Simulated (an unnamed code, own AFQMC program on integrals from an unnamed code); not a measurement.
# C4H8O2 (singlet): quantum Monte Carlo beside coupled cluster, def2-SVP, part 2 of 2

unnamed code, Gaussian basis, and an in-house AFQMC program on its integrals; all values are calculated; def2-SVP, frozen cores. The steps go on from the part before.

**8. MP2 on RHF**

File in.yaml:

```yaml
crystal:
  periodic: [false, false, false]
  atoms:
    - {symbol: C, position_ang: [-1.680622, -0.856010, -0.218299]}
    - {symbol: O, position_ang: [-1.146444, 0.136145, 0.608758]}
    - {symbol: C, position_ang: [0.106794, -0.179231, 1.130027]}
    - {symbol: C, position_ang: [1.285917, 0.092857, 0.198130]}
    - {symbol: C, position_ang: [1.090935, 1.152572, -0.852843]}
    - {symbol: O, position_ang: [2.330397, -0.488730, 0.362931]}
    - {symbol: H, position_ang: [-2.663118, -0.508356, -0.566469]}
    - {symbol: H, position_ang: [-1.816162, -1.811309, 0.324389]}
    - {symbol: H, position_ang: [-1.049256, -1.058997, -1.105907]}
    - {symbol: H, position_ang: [0.264849, 0.462396, 2.015636]}
    - {symbol: H, position_ang: [0.179152, -1.228478, 1.474628]}
    - {symbol: H, position_ang: [0.312278, 0.849157, -1.569707]}
    - {symbol: H, position_ang: [0.734616, 2.087139, -0.391791]}
    - {symbol: H, position_ang: [2.037664, 1.321945, -1.380681]}
basis:
  gaussian: {orbitals: "def2-QZVPP.json"}
magnetization: {spin_polarized: false}
correlation: {method: mp2, electrons: outside_noble_gas}
```

The run is started by

```
$ dft run in.yaml --threads 1 --pin off --events-out ev --progress --plain --max-ram 16896MiB --backend cuda --devices 0, --max-vram 18GiB
```

The log of the run:

```text
Functional definition: HF
  name "HF"
  cite "Fock, Z. Phys. 61, 126 (1930) doi:10.1007/BF01340294"
  parent pbe
  exchange = exact_x
  correlation = 0
3515 factors; integrals over basis functions are off by at most 6.9e-4 eV
mean field evaluation 1: about -8320.9358 eV, gradient 4.5e1 eV
mean field evaluation 2: about -8321.1082 eV, gradient 4.5e1 eV
mean field evaluation 4: about -8325.8190 eV, gradient 6.2e0 eV
mean field evaluation 8: about -8325.9403 eV, gradient 5.8e-1 eV
mean field evaluation 16: about -8325.9426 eV, gradient 2.8e-6 eV
mean field -8325.94257086 eV, -305.9727459527 hartree, gradient 2.8e-6 eV, S^2 0.000000; 0 other end points of the search recorded, 0 dependent functions left out
6 core orbitals not correlated: weight in the atoms' cores, before any rotation towards them, 1.000 or more for the frozen orbitals, at most 0.000 for the correlated occupied ones
reference -8325.94257086 eV, -305.9727459527 hartree; 18, 18 occupied and 558, 558 virtual orbitals, 3515 factors
second order -33.21778373 eV of doubles, -0.00000000 eV of singles
Total energy: -8359.16035459 eV, -307.1934769889 hartree
```

Run time: 8 s. Hardware: 1 × NVIDIA H100 80GB HBM3 with 1 thread of AMD EPYC 7R13 (Zen 3), shared host; peak host memory 1.2 GiB.

**9. wB97M-V (unrestricted)**

in.yaml: that of step 8 with these lines changed.

```diff
@@ -18,4 +18,5 @@
 basis:
-  gaussian: {orbitals: "def2-QZVPP.json"}
-magnetization: {spin_polarized: false}
-correlation: {method: mp2, electrons: outside_noble_gas}
+  gaussian: {orbitals: def2-SVP}
+magnetization: {spin_polarized: true, initial_magnetization: 0}
+hamiltonian: {xc: {name: wB97M-V}}
+output: {orbitals: {seedname: orbitals}}
```

The run is started by

```
$ dft run in.yaml --threads 1 --pin off --events-out ev --progress --plain --max-ram 5632MiB --backend cpu
```

The log of the run (excerpt; [...] marks lines left out):

```text
Functional definition: wB97M-V
  name "wB97M-V"
  cite "Mardirossian & Head-Gordon, J. Chem. Phys. 144, 214110 (2016) doi:10.1063/1.4952647"
  cite "Becke, J. Chem. Phys. 107, 8554 (1997) doi:10.1063/1.475007"
  cite "Vydrov & Van Voorhis, J. Chem. Phys. 133, 244103 (2010) doi:10.1063/1.3521275"
  # Of w^i u^j: cxij and so on, Table III.
[...]
  gx(w, u) = 1 - cx + cx01*u + cx10*w
  gss(w, u) = css00 + css04*u^4 + css10*w + css20*w^2 + css43*w^4*u^3
  gos(w, u) = cos00 + cos10*w + (cos20 + cos21*u)*w^2 + (cos60 + cos61*u)*w^6
[...]
      + integral(e_c_pw_mod_opposite_spin*gos(b97_w_opposite, b97_u_opposite)) + vv10(b, c)
1382 factors; their error is unknown
324 factors; integrals over basis functions are off by at most 7.4e-6 eV
[...]
mean field -8362.07547995 eV, -307.3006058697 hartree, gradient 4.3e-5 eV, S^2 0.000000; 0 other end points of the search recorded, 0 dependent functions left out
reference -8362.07552033 eV, -307.3006073539 hartree; 24, 24 occupied and 100, 100 virtual orbitals, 1382 factors
Total energy: -8362.07552033 eV, -307.3006073539 hartree
```

Run time: 19 s. Hardware: 1 thread of AMD EPYC 7R13 (Zen 3), shared host; peak memory 0.73 GiB.

From the report: ⟨S²⟩ of the determinant 0.000 (pure singlet: 0.00).

**10. B2PLYP (unrestricted)**

in.yaml: that of step 9 with these lines changed.

```diff
@@ -20,3 +20,3 @@
 magnetization: {spin_polarized: true, initial_magnetization: 0}
-hamiltonian: {xc: {name: wB97M-V}}
-output: {orbitals: {seedname: orbitals}}
+hamiltonian: {xc: {name: B2PLYP}}
+correlation: {electrons: outside_noble_gas}
```

The command is unchanged.

The log of the run (excerpt; [...] marks lines left out):

```text
Functional definition: B2PLYP
  name "B2PLYP"
  cite "Grimme, J. Chem. Phys. 124, 034108 (2006) doi:10.1063/1.2148954"
  cite "Becke, Phys. Rev. A 38, 3098 (1988) doi:10.1103/PhysRevA.38.3098"
  cite "Lee, Yang & Parr, Phys. Rev. B 37, 785 (1988) doi:10.1103/PhysRevB.37.785"
[...]
1259 factors; integrals over basis functions are off by at most 1.4e-3 eV
[...]
mean field -8348.91423865 eV, -306.8169391729 hartree, gradient 5.5e-6 eV, S^2 0.000000; 0 other end points of the search recorded, 0 dependent functions left out
6 core orbitals not correlated: weight in the atoms' cores, before any rotation towards them, 1.000 or more for the frozen orbitals, at most 0.000 for the correlated occupied ones
reference -8348.91439143 eV, -306.8169447876 hartree; 18, 18 occupied and 100, 100 virtual orbitals, 1259 factors
second order -30.45814915 eV of doubles, -0.00000000 eV of singles
Total energy: -8357.13809170 eV, -307.1191601984 hartree
```

Run time: 7.5 s. Hardware: 1 thread of AMD EPYC 7R13 (Zen 3), shared host; peak memory 3.7 GiB.

From the report: ⟨S²⟩ of the determinant 0.000 (pure singlet: 0.00).

**11. Phaseless AFQMC, CISD trial on RHF**

It reads the integrals that the CCSD(T) run on this determinant wrote.

The run is started by

```
$ afqmc ham --method phaseless --trial cisd --walkers 1400 --populations 20 --least-time 60 --time-step 0.005 --steps-per-block 50 --equilibration-blocks 28 --max-blocks 4000 --target-error 0.00036 --factor-cut 1e-05 --seed 6076 --release-times 0.21,0.42,0.63,0.9 --release-step 0.03 --release-every 5 --taylor-order 6
```

The log of the run:

```text
orbitals 118  electrons 18 18  factors 1017 of 1259
reference energy -305.60294299 Eh
CCSD correlation -0.97198835 Eh in 11 cycles, weight of the determinant in the CISD state 0.7471
energy of the start -306.574928 Eh
 block  time / (1/Eh)  mean weight  energy / Eh
     1     0.250  0.9997  -306.527645
     2     0.500  0.9998  -306.555068
     3     0.750  1.0000  -306.575059
     4     1.000  0.9999  -306.585727
     5     1.250  0.9995  -306.596661
     6     1.500  1.0003  -306.599401
     7     1.750  1.0007  -306.596745
     8     2.000  0.9994  -306.599019
     9     2.250  0.9992  -306.601817
    10     2.500  1.0003  -306.605047
    13     3.250  1.0001  -306.607527
    16     4.000  0.9996  -306.612684
    19     4.750  1.0010  -306.605364
    22     5.500  0.9999  -306.606954
    25     6.250  1.0015  -306.609661
    28     7.000  0.9989  -306.605545
    31     7.750  0.9991  -306.607045
    34     8.500  1.0005  -306.609353
    37     9.250  0.9990  -306.608426
    40    10.000  0.9993  -306.606097
    43    10.750  0.9995  -306.602548
    46    11.500  0.9997  -306.611225
    49    12.250  1.0003  -306.606420
    52    13.000  0.9992  -306.600919
    55    13.750  1.0000  -306.602212
    58    14.500  1.0001  -306.607587
    61    15.250  0.9993  -306.604817
    64    16.000  0.9995  -306.601650
    67    16.750  1.0003  -306.608374
    70    17.500  1.0001  -306.606735
    73    18.250  1.0003  -306.600886
    76    19.000  0.9996  -306.603693
    79    19.750  1.0001  -306.601314
    82    20.500  1.0002  -306.600518
    85    21.250  1.0002  -306.607282
    88    22.000  1.0001  -306.598434
    91    22.750  1.0005  -306.600702
    94    23.500  0.9995  -306.601351
    97    24.250  0.9999  -306.601227
   100    25.000  0.9999  -306.602560
   103    25.750  1.0004  -306.607279
   106    26.500  1.0006  -306.606706
   109    27.250  1.0007  -306.604137
   112    28.000  1.0004  -306.607054
   115    28.750  0.9996  -306.603291
   118    29.500  1.0001  -306.609624
   121    30.250  1.0002  -306.611466
error from the spread of 20 populations
released: time / (1/Eh)  energy / Eh  error  mean overlap
  0.21  -306.606920  0.000869  0.9938
  0.42  -306.608524  0.000893  0.9833
  0.63  -306.608448  0.000695  0.9774
  0.90  -306.612188  0.001815  0.9469
energy -306.605671 +/- 0.000585 Eh
```

Hardware: 1 × NVIDIA H100 80GB HBM3 with 2 threads of AMD EPYC 7R13 (Zen 3), shared host.

Energy -8343.1653 ± 0.0159 eV. Caveats: constraint bias not in the error; error above the target.

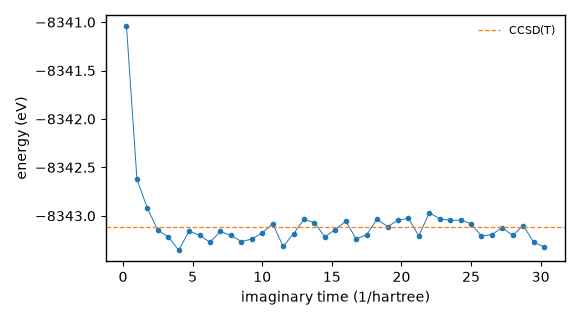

Block energies along the walk.

**12. UHF**

in.yaml: that of step 10 with these lines changed.

```diff
@@ -20,3 +20,3 @@
 magnetization: {spin_polarized: true, initial_magnetization: 0}
-hamiltonian: {xc: {name: B2PLYP}}
-correlation: {electrons: outside_noble_gas}
+hamiltonian: {xc: hf}
+output: {orbitals: {seedname: orbitals}}
```

The run is started by

```
$ dft run in.yaml --threads 1 --pin off --events-out ev --progress --plain --max-ram 16896MiB --backend cuda --devices 0, --max-vram 18GiB
```

The log of the run:

```text
Functional definition: HF
  name "HF"
  cite "Fock, Z. Phys. 61, 126 (1930) doi:10.1007/BF01340294"
  parent pbe
  exchange = exact_x
  correlation = 0
1259 factors; integrals over basis functions are off by at most 1.4e-3 eV
mean field evaluation 1: about -8311.5155 eV, gradient 2.9e1 eV
mean field evaluation 2: about -8311.6760 eV, gradient 2.9e1 eV
mean field evaluation 4: about -8315.7748 eV, gradient 3.8e0 eV
mean field evaluation 8: about -8315.8793 eV, gradient 1.9e-1 eV
mean field evaluation 16: about -8315.3416 eV, gradient 3.5e0 eV
mean field -8315.87971973 eV, -305.6029429942 hartree, gradient 2.2e-5 eV, S^2 0.000000; 0 other end points of the search recorded, 0 dependent functions left out
reference -8315.87971973 eV, -305.6029429942 hartree; 24, 24 occupied and 100, 100 virtual orbitals, 1259 factors
Total energy: -8315.87971973 eV, -305.6029429942 hartree
```

It took 3.7 s on 1 × NVIDIA H100 80GB HBM3 with 1 thread of AMD EPYC 7R13 (Zen 3), shared host; peak host memory 3.7 GiB.

From the report: ⟨S²⟩ of the determinant 0.000 (pure singlet: 0.00).

**13. AFQMC on the ladder**

On the RHF determinant, counted from CCSD(T) (a yardstick, not exact):

```tsv
level	energy (eV)	from CCSD(T) (kcal/mol)	statistical error (kcal/mol)
HF	-8315.8797	+628.15	
MP2	-8340.8189	+53.04	
CCSD	-8342.3289	+18.22	
CCSD(T)	-8343.1189	0.00	
Phaseless AFQMC, CISD trial, step 0.005, 1400 walkers	-8343.1653	-1.07	0.37
```

The functionals' totals stand on their own zeros and serve differences with other points: PBE -8355.615 eV; r2SCAN -8360.943 eV; PBE0 -8356.258 eV; B3LYP -8365.813 eV; wB97M-V -8362.076 eV; B2PLYP -8357.138 eV.

**14. Summary of results**

What follows sums up all 2 parts.

| quantity | value |
| --- | --- |
| Phaseless AFQMC, CISD trial on RHF from CCSD(T) | -1.07 ± 0.37 kcal/mol |

On RHF the phaseless walk with the CISD trial lies -1.07 kcal/mol from CCSD(T), within three error bars. Error bars are statistical and leave out the constraint, the time step and what remains of the start.
